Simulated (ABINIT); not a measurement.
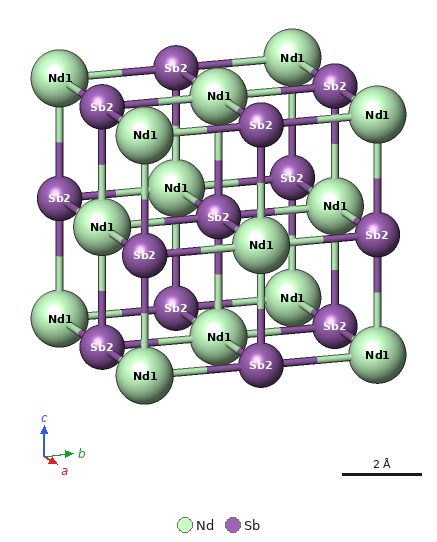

Fig. 1: The structure (ball-and-stick view of the cell 4 times as large as that of the calculation, set on its symmetry axes, seen slightly off an axis; atoms are numbered from 1 in the order of the input). An atom can appear more than once, as a periodic image. Near neighbours in the periodic cell (some may lie outside the picture): Nd has 6 Sb at 3.17 Å; Sb has 6 Nd at 3.17 Å.

Run report: NdSb, phonon calculation (part 1 of 3)

NdSb (2 atoms in the cell), computed with Kohn-Sham DFT of a periodic cell, LDA-PZ, DFT+U, JTH PAW LDA v2.0 sp, spin-polarised (ABINIT 10.8.3).

The structure derives from an entry of the Crystallography Open Database.

Input file:
```
# Datasets
ndtset 2

# Pseudopotentials
pp_dirpath "./"
pseudos "Nd.LDA_PW-JTH.xml, Sb.LDA_PW-JTH_sp.xml"

# Structure
acell 4.4816427792 4.4816427792 4.4816427792 Angstrom
rprim
     0.0000000000     0.7071067812     0.7071067812
     0.7071067812     0.0000000000     0.7071067812
     0.7071067812     0.7071067812     0.0000000000
ntypat 2
znucl 60 51
natom 2
typat 1 2
xred
            0.0            0.0            0.0
            1/2            1/2            1/2

# Plane-wave basis
ecut 544.227725 eV
pawecutdg 40.0

# k points
ngkpt 4 4 4
nshiftk 4
shiftk
     0.5000000000     0.5000000000     0.5000000000
     0.5000000000     0.0000000000     0.0000000000
     0.0000000000     0.5000000000     0.0000000000
     0.0000000000     0.0000000000     0.5000000000

# Exchange and correlation
ixc -1009

# Bands and occupations
nband 22
occopt 3
tsmear 0.05 eV

# Spin
nsppol 2
spinat
     0.0000000000     0.0000000000     3.0000000000
     0.0000000000     0.0000000000     0.0000000000

# DFT+U
usepawu 2
lpawu 3 -1
upawu 5.0 0.0 eV
jpawu 0.7 0.0 eV
dmatpuopt 2

# SCF cycle
nstep 80

# Output
prteig 0
prtebands 0
prtwf 0
prtden 0
prtpot 0

# Dataset 1: ground state
kptopt1 1
tolvrs1 1.0e-11
prtwf1 1
tolwfr1 1.0e-14
nbdbuf1 4
nline1 6

# Dataset 2: response at q = 0 to atomic displacements
rfphon2 1
rfatpol2 1 2
rfdir2 1 1 1
getwfk2 1
kptopt2 2
nqpt2 1
qpt2 0.0 0.0 0.0
tolvrs2 1.0e-5
```

File mrgddb.in:
```
merged_DDB
NdSb
2
runo_DS1_DDB
runo_DS2_DDB
```

File anaddb.abi:
```
ddb_filepath "merged_DDB"
output_file "anaddb.abo"
outdata_prefix "ana"
asr 1
chneut 0
dipdip 0
dieflag 0
enunit 0
eivec 1
nph1l 1
qph1l 0.0 0.0 0.0 1.0
```

Machine: 1 thread of Arm Neoverse V1, 112 GiB of memory available, shared host.

Command:
```bash
abinit run.abi > log 2>&1
mrgddb < mrgddb.in > mrgddb.log 2>&1
anaddb anaddb.abi > anaddb.log 2>&1
```

The program's output:
```
.Version 10.8.3 of ABINIT
 DATASET    1 : space group Fm -3 m (#225); Bravais cF (face-center cubic)
================================================================================
 Values of the parameters that define the memory need for DATASET  1.
     intxc =       0    ionmov =       0      iscf =      17    lmnmax =      32
     lnmax =       8     mgfft =      36  mpssoang =       4    mqgrid =    3001
     natom =       2  nloc_mem =       2    nspden =       2   nspinor =       1
    nsppol =       2      nsym =      48    n1xccc =       1    ntypat =       2
    occopt =       3   xclevel =       1
       mpw =        1856          nfft =       46656          nkpt =          10
 PAW method is used; the additional fine FFT grid is defined by:
   mgfftf=        50    nfftf =    125000
================================================================================
================================================================================

 DATASET    2 : space group Fm -3 m (#225); Bravais cF (face-center cubic)
================================================================================
 Values of the parameters that define the memory need for DATASET  2 (RF).
     intxc =       0      iscf =       7    lmnmax =      32     lnmax =       8
     mgfft =      36  mpssoang =       4    mqgrid =    3001     natom =       2
  nloc_mem =       2    nspden =       2   nspinor =       1    nsppol =       2
      nsym =      48    n1xccc =       1    ntypat =       2    occopt =       3
   xclevel =       1
      nfft =       46656          nkpt =         128
================================================================================
================================================================================

--------------------------------------------------------------------------------
------------- Echo of variables that govern the present computation ------------
--------------------------------------------------------------------------------
 -outvars: echo values of preprocessed input variables --------
            acell      8.4690774468E+00  8.4690774468E+00  8.4690774468E+00 Bohr
              amu      1.44240000E+02  1.21753000E+02
             ecut      2.00000000E+01 Hartree
           getwfk1          0
           getwfk2          1
             iscf1         17
             iscf2          7
              ixc       -1009
           jdtset        1    2
            jpawu      2.57245255E-02  0.00000000E+00 Hartree
                       outvar_i_n : Printing only first  50 k-points.
           kptopt1          1
           kptopt2          2
         kptrlatt        4   -4    4     -4    4    4     -4   -4    4
          kptrlen      4.79083367E+01
            lpawu           3      -1
            natom           2
            nband1         22
            nband2         22
           nbdbuf1          4
           nbdbuf2          2
           ndtset           2
            ngfft          36      36      36
          ngfftdg          50      50      50
             nkpt1         10
             nkpt2        128
            nline1          6
            nline2          4
             nqpt1          0
             nqpt2          1
           nspden           2
           nsppol           2
            nstep          80
             nsym          48
           ntypat           2
                       prtocc : prtvol=0, do not print more k-points.
                       1.000000  1.000000  1.000000  1.000000  1.000000  1.000000
                       1.000000  1.000000  1.000000  1.000000  0.000000  0.000000
                       0.000000  0.000000  0.000000  0.000000  0.000000  0.000000
                       0.000000  0.000000  0.000000  0.000000
                       1.000000  1.000000  1.000000  1.000000  1.000000  1.000000
                       1.000000  1.000000  1.000000  1.000000  0.000000  0.000000
                       0.000000  0.000000  0.000000  0.000000  0.000000  0.000000
                       0.000000  0.000000  0.000000  0.000000
                       1.000000  1.000000  1.000000  1.000000  1.000000  1.000000
                       1.000000  1.000000  1.000000  1.000000  0.000000  0.000000
                       0.000000  0.000000  0.000000  0.000000  0.000000  0.000000
                       0.000000  0.000000  0.000000  0.000000
                       1.000000  1.000000  1.000000  1.000000  1.000000  1.000000
                       1.000000  1.000000  1.000000  1.000000  0.000000  0.000000
                       0.000000  0.000000  0.000000  0.000000  0.000000  0.000000
                       0.000000  0.000000  0.000000  0.000000
                       1.000000  1.000000  1.000000  1.000000  1.000000  1.000000
                       1.000000  1.000000  1.000000  1.000000  0.000000  0.000000
                       0.000000  0.000000  0.000000  0.000000  0.000000  0.000000
                       0.000000  0.000000  0.000000  0.000000
                       1.000000  1.000000  1.000000  1.000000  1.000000  1.000000
                       1.000000  1.000000  1.000000  1.000000  0.000000  0.000000
                       0.000000  0.000000  0.000000  0.000000  0.000000  0.000000
                       0.000000  0.000000  0.000000  0.000000
                       1.000000  1.000000  1.000000  1.000000  1.000000  1.000000
                       1.000000  1.000000  1.000000  1.000000  0.000000  0.000000
                       0.000000  0.000000  0.000000  0.000000  0.000000  0.000000
                       0.000000  0.000000  0.000000  0.000000
                       1.000000  1.000000  1.000000  1.000000  1.000000  1.000000
                       1.000000  1.000000  1.000000  1.000000  0.000000  0.000000
                       0.000000  0.000000  0.000000  0.000000  0.000000  0.000000
                       0.000000  0.000000  0.000000  0.000000
                       1.000000  1.000000  1.000000  1.000000  1.000000  1.000000
                       1.000000  1.000000  1.000000  1.000000  0.000000  0.000000
                       0.000000  0.000000  0.000000  0.000000  0.000000  0.000000
                       0.000000  0.000000  0.000000  0.000000
                       1.000000  1.000000  1.000000  1.000000  1.000000  1.000000
                       1.000000  1.000000  1.000000  1.000000  0.000000  0.000000
                       0.000000  0.000000  0.000000  0.000000  0.000000  0.000000
                       0.000000  0.000000  0.000000  0.000000
                       1.000000  1.000000  1.000000  1.000000  1.000000  1.000000
                       1.000000  1.000000  1.000000  1.000000  0.000000  0.000000
                       0.000000  0.000000  0.000000  0.000000  0.000000  0.000000
                       0.000000  0.000000  0.000000  0.000000
                       1.000000  1.000000  1.000000  1.000000  1.000000  1.000000
                       1.000000  1.000000  1.000000  1.000000  0.000000  0.000000
                       0.000000  0.000000  0.000000  0.000000  0.000000  0.000000
                       0.000000  0.000000  0.000000  0.000000
                       1.000000  1.000000  1.000000  1.000000  1.000000  1.000000
                       1.000000  1.000000  1.000000  1.000000  0.000000  0.000000
                       0.000000  0.000000  0.000000  0.000000  0.000000  0.000000
                       0.000000  0.000000  0.000000  0.000000
                       1.000000  1.000000  1.000000  1.000000  1.000000  1.000000
                       1.000000  1.000000  1.000000  1.000000  0.000000  0.000000
                       0.000000  0.000000  0.000000  0.000000  0.000000  0.000000
                       0.000000  0.000000  0.000000  0.000000
                       1.000000  1.000000  1.000000  1.000000  1.000000  1.000000
                       1.000000  1.000000  1.000000  1.000000  0.000000  0.000000
                       0.000000  0.000000  0.000000  0.000000  0.000000  0.000000
                       0.000000  0.000000  0.000000  0.000000
                       1.000000  1.000000  1.000000  1.000000  1.000000  1.000000
                       1.000000  1.000000  1.000000  1.000000  0.000000  0.000000
                       0.000000  0.000000  0.000000  0.000000  0.000000  0.000000
                       0.000000  0.000000  0.000000  0.000000
                       1.000000  1.000000  1.000000  1.000000  1.000000  1.000000
                       1.000000  1.000000  1.000000  1.000000  0.000000  0.000000
                       0.000000  0.000000  0.000000  0.000000  0.000000  0.000000
                       0.000000  0.000000  0.000000  0.000000
                       1.000000  1.000000  1.000000  1.000000  1.000000  1.000000
                       1.000000  1.000000  1.000000  1.000000  0.000000  0.000000
                       0.000000  0.000000  0.000000  0.000000  0.000000  0.000000
                       0.000000  0.000000  0.000000  0.000000
                       1.000000  1.000000  1.000000  1.000000  1.000000  1.000000
                       1.000000  1.000000  1.000000  1.000000  0.000000  0.000000
                       0.000000  0.000000  0.000000  0.000000  0.000000  0.000000
                       0.000000  0.000000  0.000000  0.000000
                       1.000000  1.000000  1.000000  1.000000  1.000000  1.000000
                       1.000000  1.000000  1.000000  1.000000  0.000000  0.000000
                       0.000000  0.000000  0.000000  0.000000  0.000000  0.000000
                       0.000000  0.000000  0.000000  0.000000
                       1.000000  1.000000  1.000000  1.000000  1.000000  1.000000
                       1.000000  1.000000  1.000000  1.000000  0.000000  0.000000
                       0.000000  0.000000  0.000000  0.000000  0.000000  0.000000
                       0.000000  0.000000  0.000000  0.000000
                       1.000000  1.000000  1.000000  1.000000  1.000000  1.000000
                       1.000000  1.000000  1.000000  1.000000  0.000000  0.000000
                       0.000000  0.000000  0.000000  0.000000  0.000000  0.000000
                       0.000000  0.000000  0.000000  0.000000
                       1.000000  1.000000  1.000000  1.000000  1.000000  1.000000
                       1.000000  1.000000  1.000000  1.000000  0.000000  0.000000
                       0.000000  0.000000  0.000000  0.000000  0.000000  0.000000
                       0.000000  0.000000  0.000000  0.000000
                       1.000000  1.000000  1.000000  1.000000  1.000000  1.000000
                       1.000000  1.000000  1.000000  1.000000  0.000000  0.000000
                       0.000000  0.000000  0.000000  0.000000  0.000000  0.000000
                       0.000000  0.000000  0.000000  0.000000
                       1.000000  1.000000  1.000000  1.000000  1.000000  1.000000
                       1.000000  1.000000  1.000000  1.000000  0.000000  0.000000
                       0.000000  0.000000  0.000000  0.000000  0.000000  0.000000
                       0.000000  0.000000  0.000000  0.000000
                       1.000000  1.000000  1.000000  1.000000  1.000000  1.000000
                       1.000000  1.000000  1.000000  1.000000  0.000000  0.000000
                       0.000000  0.000000  0.000000  0.000000  0.000000  0.000000
                       0.000000  0.000000  0.000000  0.000000
                       1.000000  1.000000  1.000000  1.000000  1.000000  1.000000
                       1.000000  1.000000  1.000000  1.000000  0.000000  0.000000
                       0.000000  0.000000  0.000000  0.000000  0.000000  0.000000
                       0.000000  0.000000  0.000000  0.000000
                       1.000000  1.000000  1.000000  1.000000  1.000000  1.000000
                       1.000000  1.000000  1.000000  1.000000  0.000000  0.000000
                       0.000000  0.000000  0.000000  0.000000  0.000000  0.000000
                       0.000000  0.000000  0.000000  0.000000
                       1.000000  1.000000  1.000000  1.000000  1.000000  1.000000
                       1.000000  1.000000  1.000000  1.000000  0.000000  0.000000
                       0.000000  0.000000  0.000000  0.000000  0.000000  0.000000
                       0.000000  0.000000  0.000000  0.000000
                       1.000000  1.000000  1.000000  1.000000  1.000000  1.000000
                       1.000000  1.000000  1.000000  1.000000  0.000000  0.000000
                       0.000000  0.000000  0.000000  0.000000  0.000000  0.000000
                       0.000000  0.000000  0.000000  0.000000
                       1.000000  1.000000  1.000000  1.000000  1.000000  1.000000
                       1.000000  1.000000  1.000000  1.000000  0.000000  0.000000
                       0.000000  0.000000  0.000000  0.000000  0.000000  0.000000
                       0.000000  0.000000  0.000000  0.000000
                       1.000000  1.000000  1.000000  1.000000  1.000000  1.000000
                       1.000000  1.000000  1.000000  1.000000  0.000000  0.000000
                       0.000000  0.000000  0.000000  0.000000  0.000000  0.000000
                       0.000000  0.000000  0.000000  0.000000
                       1.000000  1.000000  1.000000  1.000000  1.000000  1.000000
                       1.000000  1.000000  1.000000  1.000000  0.000000  0.000000
                       0.000000  0.000000  0.000000  0.000000  0.000000  0.000000
                       0.000000  0.000000  0.000000  0.000000
                       1.000000  1.000000  1.000000  1.000000  1.000000  1.000000
                       1.000000  1.000000  1.000000  1.000000  0.000000  0.000000
                       0.000000  0.000000  0.000000  0.000000  0.000000  0.000000
                       0.000000  0.000000  0.000000  0.000000
                       1.000000  1.000000  1.000000  1.000000  1.000000  1.000000
                       1.000000  1.000000  1.000000  1.000000  0.000000  0.000000
                       0.000000  0.000000  0.000000  0.000000  0.000000  0.000000
                       0.000000  0.000000  0.000000  0.000000
                       1.000000  1.000000  1.000000  1.000000  1.000000  1.000000
                       1.000000  1.000000  1.000000  1.000000  0.000000  0.000000
                       0.000000  0.000000  0.000000  0.000000  0.000000  0.000000
                       0.000000  0.000000  0.000000  0.000000
                       1.000000  1.000000  1.000000  1.000000  1.000000  1.000000
                       1.000000  1.000000  1.000000  1.000000  0.000000  0.000000
                       0.000000  0.000000  0.000000  0.000000  0.000000  0.000000
                       0.000000  0.000000  0.000000  0.000000
                       1.000000  1.000000  1.000000  1.000000  1.000000  1.000000
                       1.000000  1.000000  1.000000  1.000000  0.000000  0.000000
                       0.000000  0.000000  0.000000  0.000000  0.000000  0.000000
                       0.000000  0.000000  0.000000  0.000000
                       1.000000  1.000000  1.000000  1.000000  1.000000  1.000000
                       1.000000  1.000000  1.000000  1.000000  0.000000  0.000000
                       0.000000  0.000000  0.000000  0.000000  0.000000  0.000000
                       0.000000  0.000000  0.000000  0.000000
                       1.000000  1.000000  1.000000  1.000000  1.000000  1.000000
                       1.000000  1.000000  1.000000  1.000000  0.000000  0.000000
                       0.000000  0.000000  0.000000  0.000000  0.000000  0.000000
                       0.000000  0.000000  0.000000  0.000000
                       1.000000  1.000000  1.000000  1.000000  1.000000  1.000000
                       1.000000  1.000000  1.000000  1.000000  0.000000  0.000000
                       0.000000  0.000000  0.000000  0.000000  0.000000  0.000000
                       0.000000  0.000000  0.000000  0.000000
                       1.000000  1.000000  1.000000  1.000000  1.000000  1.000000
                       1.000000  1.000000  1.000000  1.000000  0.000000  0.000000
                       0.000000  0.000000  0.000000  0.000000  0.000000  0.000000
                       0.000000  0.000000  0.000000  0.000000
                       1.000000  1.000000  1.000000  1.000000  1.000000  1.000000
                       1.000000  1.000000  1.000000  1.000000  0.000000  0.000000
                       0.000000  0.000000  0.000000  0.000000  0.000000  0.000000
                       0.000000  0.000000  0.000000  0.000000
```

The LDA-PZ+U phonon run behind this took 8.1 min of wall time on one thread of Arm Neoverse V1. The machine was shared, so the time is rough.
